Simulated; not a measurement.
# K vacancy in KAsF₆: how the atoms around it move

A K vacancy in KAsF₆, a crystal with space group R3̄: charge state +1, in a supercell of 63 atoms whose total spin moment was set to 2 μB. The atoms were relaxed with PBEsol.

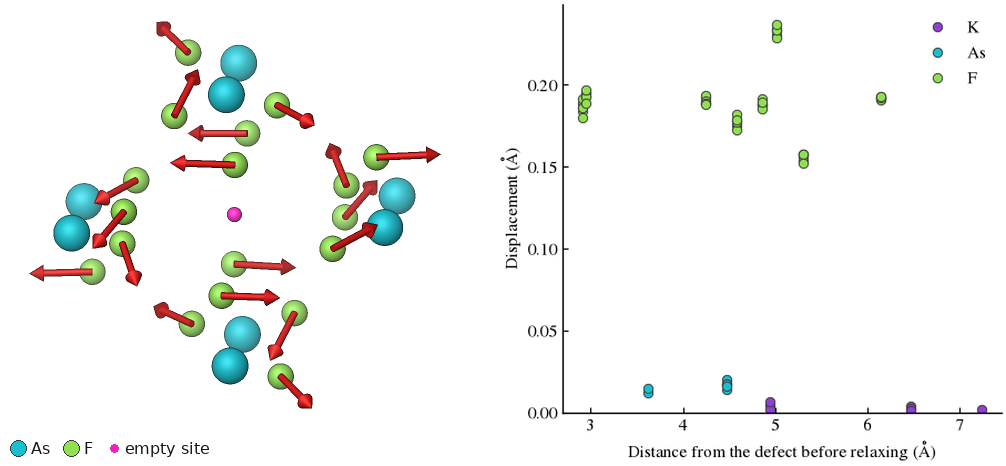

Left: the surroundings of the defect before relaxing, with arrows 8 times as long as the displacements. Right: how far each atom moves.

The nearest neighbours of the empty site are twelve F. Their distance from it grows from 2.93 to 2.97 Å on average. Most of their motion is sideways. The largest displacement is 0.24 Å; beyond 4.9 Å, half the shortest distance between a defect and its periodic image, no atom moves by more than 0.24 Å.

Measured cost: 7.2 min on 4 threads of Arm Neoverse V2, shared host (relaxation of atoms, PBEsol, spin-polarised, K7As8F48, 63 atoms, charge +1, k-mesh 1×1×1, cutoff 420 eV).
